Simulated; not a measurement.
# C: crystal structure

C in the hexagonal space group P6/mmm, with a = 2.456 Å and c = 8.524 Å. This is the relaxed structure, by r²SCAN.

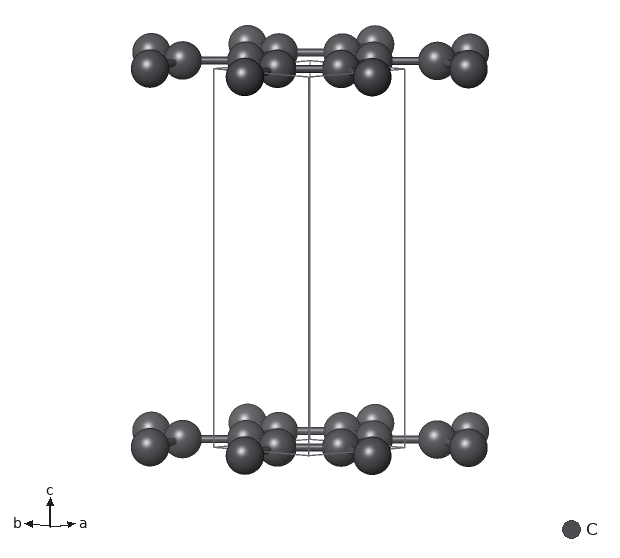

Thin lines mark the conventional cell. Atoms beyond the cell are drawn where they complete the neighbours of those inside.

Each C has three C neighbours, 1.42 Å away, in a flat triangle. The bonds drawn link the atoms into layers; none run from one layer to the next.

With 2 formula units in a cell of 44.5 Å³ the density is 0.90 g/cm³. The run says nothing on whether this crystal structure is the stable one.

The underlying crystal structure is not the ambient form of C, or its cell was measured under non-ambient conditions.
